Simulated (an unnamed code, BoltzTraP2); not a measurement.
# Carriers in N, part 2 of 4

Wanted: the gap, valleys, effective masses and constant-relaxation-time transport of N.

unnamed code; DFT LDA, scalar-relativistic, plane waves, PAW.

So far, gap on the ground-state mesh (eV): step 2 (a first look on a coarse mesh) 6.75; step 3 (relaxing cell and atoms, k-mesh 6×6×4) 6.26.

## (4) Relaxing the structure

Gaps and masses hang on the geometry, which is therefore relaxed at this level first.

input.yaml

```yaml
crystal:
  lattice:
    - [3.7619370603, 0.0, 0.0]
    - [0.0, 3.7619370603, 0.0]
    - [0.0, 0.0, 4.9698683182]
  atoms:
    - { symbol: "N", position: [0.8972156458, 0.8972156458, 0.0] }
    - { symbol: "N", position: [0.6027843542, 0.3972156458, 0.5] }
    - { symbol: "N", position: [0.1027843542, 0.1027843542, 0.0] }
    - { symbol: "N", position: [0.3972156458, 0.6027843542, 0.5] }
kpoints:
  mp_grid: { grid: [6, 6, 6] }
hamiltonian:
  xc: lda
scf:
  occupations: { method: gaussian, width: 0.02 }
output:
  forces: true
  stress: true
  eigenvalues: true
  write_density: true
  write_potential: true
  elf: true
  volumetric_format: npy
relax:
  adjacent_minimum: "off"
  f_tol: 0.005
  max_steps: 80
  cell: { stress_tol: 0.05 }
```

Started as:

```bash
$ dft run input.yaml --threads 2 --pin off --max-ram 5120MiB --backend cpu --events-out ev --progress --plain --runs-dir out
```

Numbers of over 12 decimals in the logs are rounded to 6 here.

Output:

```text
[...]
Crystal: 4 atoms, lattice volume = 70.334 Å³
Basis set: ecut = 420 eV, 1393 PW (Γ)
Bands: 14, of which v1, the nominal top of the filled ones, is band 10 counted from 1 (9 counted from 0)
Symmetry: 16 space group operations
[...]
k-points: 40 of 216
[...]
SCF iter   1: F=—  HF=-1494.578887 eV  |F-HF|=—  |Δ(HF+E_count)|=         —  Δρ=8.37e-3  dr2=4.52e-2  ethr=1.77e-3  ⟨swp⟩=5.3  Hψ=3092  notcnv=0
[...]
SCF iter   6: F=-1494.565584 eV  HF=-1494.565584 eV  |F-HF|=5.39e-11  |Δ(HF+E_count)|=   2.54e-8  Δρ=5.75e-7  dr2=1.01e-10  ethr=1.26e-10  ⟨swp⟩=5.9  Hψ=3329  notcnv=0
SCF 1 converged in 6 iterations: F = -1494.565584 eV  dr2 = 1.01e-10
[...]
relax step   1: F+E_penalty+E_count = -1494.56558406 eV  Δ(F+E_penalty+E_count) = +0.000e0 eV  max|allowed force component| = 8.061e-3 eV/Å  Δτ_max = 0.0000 Å  P = -0.165 GPa  Ω = 70.334 Å³  (6 SCF iters, dr2 threshold 1.00e-7 eV, accepted)
Crystal: 4 atoms, lattice volume = 69.562 Å³
Basis set: ecut = 420 eV, 1353 PW (Γ)
[...]
SCF iter   4: F=-1494.569203 eV  HF=-1494.569203 eV  |F-HF|=1.61e-9  |Δ(HF+E_count)|=   4.21e-7  Δρ=1.09e-5  dr2=1.50e-8  ethr=3.43e-10  ⟨swp⟩=6.9  Hψ=3773  notcnv=0
SCF 2 converged in 4 iterations: F = -1494.569203 eV  dr2 = 1.50e-8
relax step   2: F+E_penalty+E_count = -1494.56920324 eV  Δ(F+E_penalty+E_count) = -3.619e-3 eV  max|allowed force component| = 1.493e-3 eV/Å  Δτ_max = 0.0018 Å  P = -0.021 GPa  Ω = 69.562 Å³  energy of the carried Pulay correction = +3.201e-3 eV  (4 SCF iters, dr2 threshold 6.85e-8 eV, accepted)
[...]
SCF iter   4: F=-1494.566149 eV  HF=-1494.566149 eV  |F-HF|=1.43e-11  |Δ(HF+E_count)|=   2.36e-9  Δρ=4.39e-7  dr2=3.06e-11  ethr=1.00e-12  ⟨swp⟩=5.0  Hψ=3179  notcnv=0
SCF 3 converged in 4 iterations: F = -1494.566149 eV  dr2 = 3.06e-11
relax step   3: F+E_penalty+E_count = -1494.56614892 eV  Δ(F+E_penalty+E_count) = +3.054e-3 eV  max|allowed force component| = 8.785e-4 eV/Å  Δτ_max = 0.0000 Å  P = -0.086 GPa  Ω = 69.562 Å³  stress off target by 1.05e-1 GPa  SCF on the basis re-selected at this cell (its energy is not comparable with the rows above)  (4 SCF iters)
[...]
relax step   4: F+E_penalty+E_count = -1494.56855747 eV  Δ(F+E_penalty+E_count) = -2.409e-3 eV  max|allowed force component| = 8.916e-4 eV/Å  Δτ_max = 0.0017 Å  P = -0.020 GPa  Ω = 69.021 Å³  energy of the carried Pulay correction = +2.202e-3 eV  (4 SCF iters, dr2 threshold 2.76e-8 eV, accepted)
[...]
relax step   5: F+E_penalty+E_count = -1494.56940112 eV  Δ(F+E_penalty+E_count) = -8.437e-4 eV  max|allowed force component| = 4.330e-4 eV/Å  Δτ_max = 0.0009 Å  P = +0.004 GPa  Ω = 68.811 Å³  energy of the carried Pulay correction = +3.014e-3 eV  (6 SCF iters, accepted)
[...]
relax step   6: F+E_penalty+E_count = -1494.56946470 eV  Δ(F+E_penalty+E_count) = -6.359e-5 eV  max|allowed force component| = 6.583e-5 eV/Å  Δτ_max = 0.0003 Å  P = +0.005 GPa  Ω = 68.791 Å³  energy of the carried Pulay correction = +3.071e-3 eV  (5 SCF iters, accepted)
[...]
SCF iter   4: F=-1494.566698 eV  HF=-1494.566698 eV  |F-HF|=9.55e-12  |Δ(HF+E_count)|=   1.11e-9  Δρ=3.55e-7  dr2=2.02e-11  ethr=1.00e-12  ⟨swp⟩=5.0  Hψ=3179  notcnv=0
SCF 7 converged in 4 iterations: F = -1494.566698 eV  dr2 = 2.02e-11
relax step   7: F+E_penalty+E_count = -1494.56669817 eV  Δ(F+E_penalty+E_count) = +2.767e-3 eV  max|allowed force component| = 8.506e-4 eV/Å  Δτ_max = 0.0000 Å  P = -0.031 GPa  Ω = 68.791 Å³  stress off target by 4.92e-2 GPa  SCF on the basis re-selected at this cell (its energy is not comparable with the rows above)  (4 SCF iters)
[...]
SCF converged after 4 iterations
Free energy (F): -1494.566698 eV
[...]
Internal energy: -1494.566698 eV  (E = F + TS)
E sigma→0 (E₀):  -1494.566698 eV
Fermi energy:    -1.072128 eV
[...]
--- Forces (eV/Å), atoms counted from 1 ---
  atom   1  N      0.00085061     0.00085061     0.00000000
  atom   2  N     -0.00085061     0.00085061     0.00000000
  atom   3  N     -0.00085061    -0.00085061     0.00000000
  atom   4  N      0.00085061    -0.00085061     0.00000000
  max |Σ_I F_I| component: 0.00e0 eV/Å
--- Stress (GPa, compression-positive) ---
       -0.049204       0.000000       0.000000
        0.000000      -0.049204       0.000000
        0.000000       0.000000       0.004685
  P = ⅓ Tr σ = -0.0312 GPa (-0.312 kbar)
--- Band table (eV; the first three rows and the last of 40) ---
  k-point 0: bands = [... 6 lower, -5.7225, -5.7225, -5.6000, -4.6047, 2.0230, 3.3284, 3.9389, 3.9389]
  k-point 1: bands = [... 6 lower, -5.7360, -5.7360, -5.3583, -4.6172, 2.0985, 3.2261, 3.9390, 3.9390]
  k-point 2: bands = [... 6 lower, -5.7633, -5.7633, -5.0476, -4.6745, 2.3116, 2.9595, 3.9366, 3.9366]
  k-point 39: bands = [... 6 lower, -6.1466, -6.1466, -4.1673, -4.1673, 3.3321, 3.3321, 4.8268, 4.8268]
--- Relaxed structure (5 steps of the walk, 5 accepted, 2 SCFs on fresh bases) ---
[...]
cell:  # Å, volume = 68.7907 Å³
    - [3.729989, 0, 0.0]
    - [0, 3.729989, 0.0]
    - [0.0, 0.0, 4.944411]
  atoms:
    - { symbol: N, position: [0.896344, 0.896344, 0.0] }
    - { symbol: N, position: [0.603656, 0.396344, 0.5] }
    - { symbol: N, position: [0.103656, 0.103656, 0.0] }
    - { symbol: N, position: [0.396344, 0.603656, 0.5] }
```

The job ended after 7.5 s (2 threads of Arm Neoverse V2, shared host; peak memory 0.33 GiB; 14 s of CPU time).

The steps of the relaxation:

```csv
step,energy less that of the first step (eV),largest force component (eV/Å),pressure (GPa),volume (Å³)
1,0.0000,0.0081,-0.17,70.33
2,-0.0036,0.0015,-0.02,69.56
3*,-0.0006,0.0009,-0.09,69.56
4,-0.0030,0.0009,-0.02,69.02
5,-0.0038,0.0004,0.00,68.81
6,-0.0039,0.0001,0.00,68.79
7*,-0.0011,0.0009,-0.03,68.79
```

Relaxation steps marked * repeat the geometry before them on a plane-wave basis chosen anew for their cell, so energy and pressure can jump there.

Forces are held to the 16 operations that the run works with; a distortion that breaks them can't arise in this run.

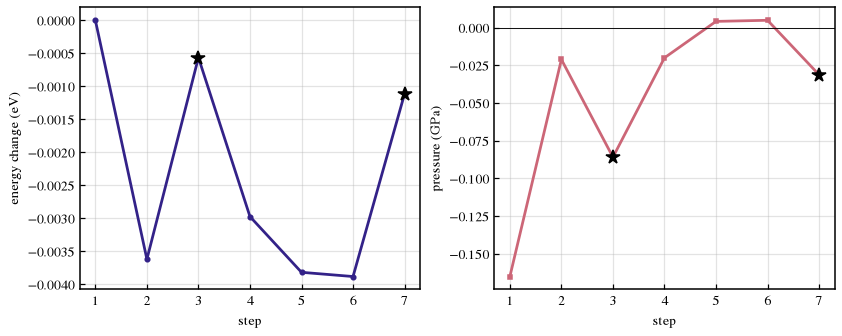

Energy and pressure along the relaxation. Stars mark steps on a basis chosen anew.

```csv
"conventional cell, symmetrised",before,after,change
a (Å),3.762,3.730,-0.8 %
b (Å),3.762,3.730,-0.8 %
c (Å),4.970,4.944,-0.5 %
volume (Å³/atom),17.58,17.20,-2.2 %
```

Final coordinates:

```xyz
4
Lattice="3.7300 0.0000 0.0000 0.0000 3.7300 0.0000 0.0000 0.0000 4.9444" Properties=species:S:1:pos:R:3 pbc="T T T"
N     3.3434    3.3434    0.0000
N     2.2516    1.4784    2.4722
N     0.3866    0.3866    0.0000
N     1.4784    2.2516    2.4722
```

Numbers from this step:

| Property | Result |
| --- | --- |
| free energy | -1494.5667 eV |
| pressure | -0.03124 GPa |
| energy per atom | -373.6417 eV |
| volume per atom | 17.20 Å³ |
| gap on the ground-state mesh | 6.190 eV |
| direct gap on the ground-state mesh | 6.628 eV |

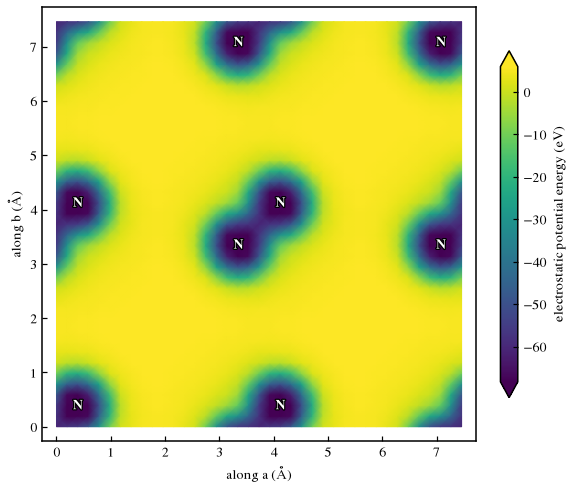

Electrostatic potential energy in the ab plane at fractional z = 0.000, with atoms of N within 0.2 Å of it. With pseudopotentials it is smooth inside the atoms' cores, unlike the true potential.

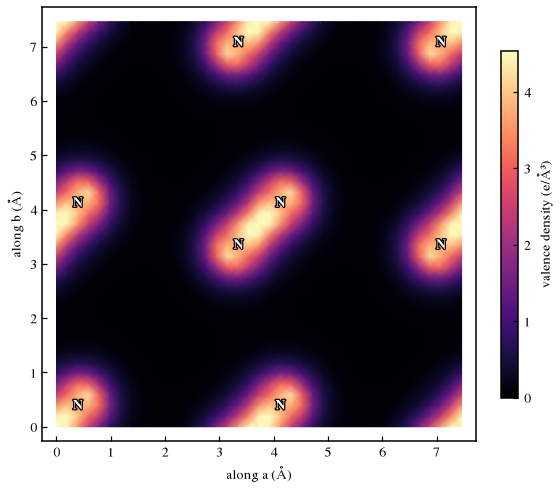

Valence density in the ab plane at fractional z = 0.000, with atoms of N within 0.2 Å of it. It is the smooth field of the valence electrons, not physical close to the nuclei.

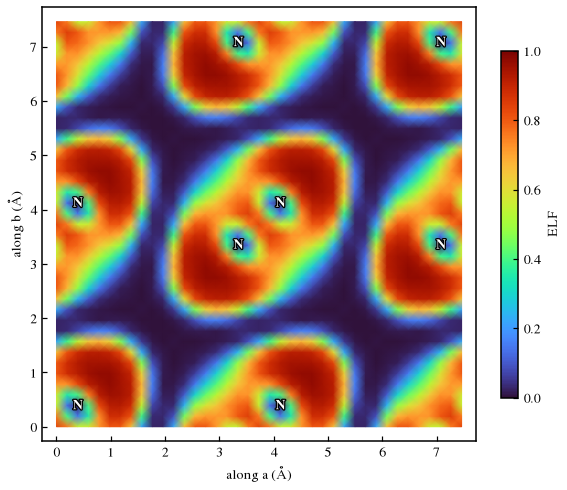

ELF in the ab plane at fractional z = 0.000, with atoms of N within 0.2 Å of it. It is the smooth field of the valence electrons, not physical close to the nuclei.

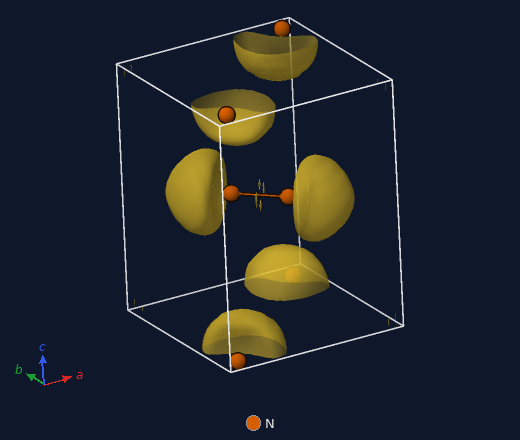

Surface of ELF = 0.85. Bonds to atoms that aren't drawn are left out.

The relaxation ends with a largest force component of 8.5e-4 eV/Å and a pressure of -0.03 GPa.

## (5) Tighter thresholds

The runs that follow take small differences, which need a base closer to rest than an ordinary relaxation gives.

input.yaml

```yaml
crystal:
  lattice:
    - [3.729988678, 0.0, 0.0]
    - [0.0, 3.729988678, 0.0]
    - [0.0, 0.0, 4.9444108589]
  atoms:
    - { symbol: "N", position: [0.8963441901, 0.8963441901, 0.0] }
    - { symbol: "N", position: [0.6036558099, 0.3963441901, 0.5] }
    - { symbol: "N", position: [0.1036558099, 0.1036558099, 0.0] }
    - { symbol: "N", position: [0.3963441901, 0.6036558099, 0.5] }
kpoints:
  mp_grid: { grid: [6, 6, 6] }
hamiltonian:
  xc: lda
scf:
  occupations: { method: fixed }
output:
  forces: true
  stress: true
  eigenvalues: true
relax:
  adjacent_minimum: "off"
  f_tol: 0.001
  max_steps: 60
  cell: { stress_tol: 0.01 }
```

Output:

```text
[...]
Crystal: 4 atoms, lattice volume = 68.791 Å³
Basis set: ecut = 420 eV, 1337 PW (Γ)
Bands: 14, of which v1, the nominal top of the filled ones, is band 10 counted from 1 (9 counted from 0)
Symmetry: 16 space group operations
[...]
k-points: 40 of 216
[...]
--- Relaxed structure (8 steps of the walk, 8 accepted, 3 SCFs on fresh bases) ---
[...]
cell:  # Å, volume = 68.4513 Å³
    - [3.714975, 0, 0.0]
    - [0, 3.714975, 0.0]
    - [0.0, 0.0, 4.959866]
  atoms:
    - { symbol: N, position: [0.895926, 0.895926, 0.0] }
    - { symbol: N, position: [0.604074, 0.395926, 0.5] }
    - { symbol: N, position: [0.104074, 0.104074, 0.0] }
    - { symbol: N, position: [0.395926, 0.604074, 0.5] }
[key lines of the parts left out:]
SCF converged after 4 iterations
Free energy (F): -1494.566680 eV
Fermi energy:    -4.129056 eV
P = ⅓ Tr σ = -0.0030 GPa (-0.030 kbar)
```

Wall time 9.9 s (2 threads); peak memory 0.31 GiB; 19 s of CPU time.

Step by step:

```csv
step,energy less that of the first step (eV),largest force component (eV/Å),pressure (GPa),volume (Å³)
1,0.0000,0.0008,-0.03,68.79
2,-0.0006,0.0004,0.00,68.64
3,-0.0008,0.0000,0.01,68.59
4,-0.0007,0.0039,0.01,68.62
5,-0.0007,0.0033,-0.01,68.61
6,-0.0007,0.0000,0.00,68.61
7*,0.0002,0.0006,-0.02,68.61
8,-0.0002,0.0004,-0.01,68.52
9*,0.0001,0.0002,-0.01,68.52
10,-0.0002,0.0002,0.00,68.45
11*,0.0000,0.0001,0.00,68.45
```

Relaxation steps marked * repeat the geometry before them on a plane-wave basis chosen anew for their cell, so energy and pressure can jump there.

Forces are held to the 16 operations that the run works with; a distortion that breaks them can't arise in this run.

```csv
"conventional cell, symmetrised",before,after,change
a (Å),3.730,3.715,-0.4 %
b (Å),3.730,3.715,-0.4 %
c (Å),4.944,4.960,+0.3 %
volume (Å³/atom),17.20,17.11,-0.5 %
```

The relaxed structure:

```cif
data_structure
_symmetry_space_group_name_H-M 'P 1'
_symmetry_Int_Tables_number 1
_cell_length_a 3.7150
_cell_length_b 3.7150
_cell_length_c 4.9599
_cell_angle_alpha 90.000
_cell_angle_beta 90.000
_cell_angle_gamma 90.000
_cell_volume 68.45
loop_
_atom_site_label
_atom_site_type_symbol
_atom_site_fract_x
_atom_site_fract_y
_atom_site_fract_z
_atom_site_occupancy
N1 N 0.89593 0.89593 0.00000 1
N2 N 0.60407 0.39593 0.50000 1
N3 N 0.10407 0.10407 0.00000 1
N4 N 0.39593 0.60407 0.50000 1
```

This step gave:

| Quantity | Value |
| --- | --- |
| pressure | -0.003045 GPa |
| volume per atom | 17.11 Å³ |
| gap on the ground-state mesh | 6.173 eV |
| direct gap on the ground-state mesh | 6.636 eV |

## (6) Bands over the whole zone

Transport needs the bands over the whole zone. They are solved at fixed density on 16×16×12 points, with empty bands.

input.yaml

```yaml
crystal:
  lattice:
    - [3.7149753641, 0.0, 0.0]
    - [0.0, 3.7149753641, 0.0]
    - [0.0, 0.0, 4.959865519]
  atoms:
    - { symbol: "N", position: [0.8959259752, 0.8959259752, 0.0] }
    - { symbol: "N", position: [0.6040740248, 0.3959259752, 0.5] }
    - { symbol: "N", position: [0.1040740248, 0.1040740248, 0.0] }
    - { symbol: "N", position: [0.3959259752, 0.6040740248, 0.5] }
kpoints:
  mp_grid: { grid: [6, 6, 6] }
  band_path:
    path:
      - [[0.0, 0.0, 0.0], [0.0, 0.5, 0.0], [0.5, 0.5, 0.0], [0.0, 0.0, 0.0], [0.0, 0.0, 0.5], [0.0, 0.5, 0.5], [0.5, 0.5, 0.5], [0.0, 0.0, 0.5]]
      - [[0.0, 0.5, 0.0], [0.0, 0.5, 0.5]]
      - [[0.5, 0.5, 0.0], [0.5, 0.5, 0.5]]
    npoints: 8
hamiltonian:
  xc: lda
scf:
  occupations: { method: gaussian, width: 0.01 }
  n_extra_bands: 10
output:
  eigenvalues: true
  boltztrap: { nscf_kmesh: [16, 16, 12] }
checkpoint:
  read: start.run
  write: ck
  compress: false
  write_wavefunctions: false
  write_every: 100000
```

Output:

```text
[...]
Crystal: 4 atoms, lattice volume = 68.451 Å³
Basis set: ecut = 420 eV, 1337 PW (Γ)
Bands: 20, of which v1, the nominal top of the filled ones, is band 10 counted from 1 (9 counted from 0)
Symmetry: 16 space group operations
[...]
k-points: 40 of 216
[...]
SCF iter   1: F=—  HF=-1494.566680 eV  |F-HF|=—  |Δ(HF+E_count)|=         —  Δρ=2.32e-7  dr2=9.57e-12  ethr=1.61e-8  ⟨swp⟩=3.2  Hψ=6461  notcnv=0
eigensolver tolerance schedule: the retry pair's looser diagonalisation over-reported the residual by 336747.23 of it (diagonalisation noise at an unbounded share of the residual, at the tolerance the schedule requests for it); recorded, not acted on — ethr = c·dr2/N_el stays at c = 1.0e-1
[...]
SCF iter   2: F=-1494.566680 eV  HF=-1494.566680 eV  |F-HF|=1.59e-12  |Δ(HF+E_count)|=   1.81e-9  Δρ=7.81e-8  dr2=1.43e-12  ethr=1.00e-12  ⟨swp⟩=5.1  Hψ=2464  notcnv=0
SCF 1 converged in 2 iterations: F = -1494.566680 eV  dr2 = 1.43e-12
[...]
NSCF: frozen V_eff on 75 k-points
[...]
SCF converged after 2 iterations
Free energy (F): -1494.566680 eV
[...]
Internal energy: -1494.566680 eV  (E = F + TS)
E sigma→0 (E₀):  -1494.566680 eV
Fermi energy:    -1.042638 eV
[...]
--- Band table (eV; the first three rows and the last of 40) ---
  k-point 0: bands = [... 6 lower, -5.6832, -5.6832, -5.5677, -4.5927, 2.0438, 3.3343, 3.9750, 3.9750, ... 6 higher]
  k-point 1: bands = [... 6 lower, -5.6964, -5.6964, -5.3319, -4.6043, 2.1185, 3.2335, 3.9751, 3.9751, ... 6 higher]
  k-point 2: bands = [... 6 lower, -5.7233, -5.7233, -5.0251, -4.6590, 2.3296, 2.9699, 3.9742, 3.9742, ... 6 higher]
  k-point 39: bands = [... 6 lower, -6.1142, -6.1142, -4.1291, -4.1291, 3.3573, 3.3573, 4.8802, 4.8802, ... 6 higher]
```

The job ended after 7.4 s (2 threads; peak memory 0.4 GiB; 15 s of CPU time).

Electronic bands along the path, in eV, zero at the Fermi level of the run; v1 is the highest filled band, c1 the lowest empty one:

```csv
point,v4,v3,v2,v1,c1,c2,c3,c4
Γ,-4.64,-4.64,-4.53,-3.55,3.09,4.38,5.02,5.02
X,-4.99,-4.99,-3.49,-3.49,4.69,4.69,4.73,4.73
M,-4.98,-4.98,-3.18,-3.18,4.25,4.25,5.92,5.92
Γ,-4.64,-4.64,-4.53,-3.55,3.09,4.38,5.02,5.02
Z,-4.69,-4.69,-3.75,-3.75,3.68,3.68,5.02,5.02
R,-4.71,-4.71,-3.64,-3.64,4.16,4.16,5.15,5.15
A,-5.07,-5.07,-3.09,-3.09,4.40,4.40,5.92,5.92
Z,-4.69,-4.69,-3.75,-3.75,3.68,3.68,5.02,5.02
jump to X,-4.99,-4.99,-3.49,-3.49,4.69,4.69,4.73,4.73
R,-4.71,-4.71,-3.64,-3.64,4.16,4.16,5.15,5.15
jump to M,-4.98,-4.98,-3.18,-3.18,4.25,4.25,5.92,5.92
A,-5.07,-5.07,-3.09,-3.09,4.40,4.40,5.92,5.92
```

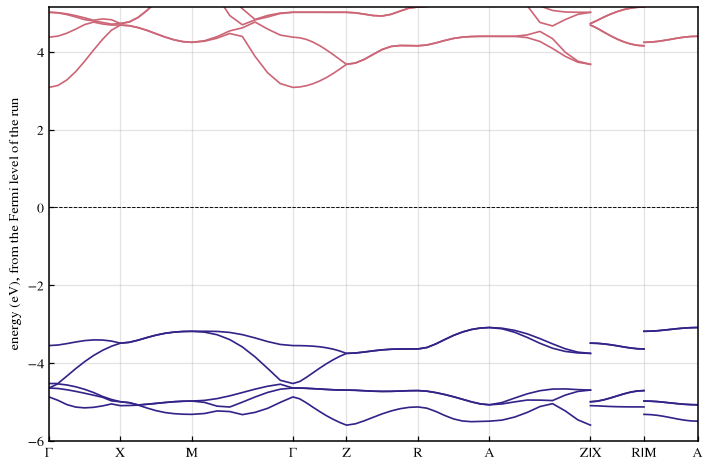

Electronic bands along the path; lines of filled and empty bands in two colours.

The path shows an indirect gap of 6.17 eV (valence top at A, conduction bottom at Γ). The least direct gap is 6.64 eV.

(Continued in part 3 of 4.)

[Launcher and loader lines and one remark on files are left out of these logs.]

[Logs are printed without paths, hosts, clocks, repeated set-up lines and the standing remarks that a program may print on its own settings, such as how far it seeks lower states.]

[Hosts, paths, dates, database ids (printed as entryN), source tags and the programs' standing remarks are cut or masked in the printed files.]
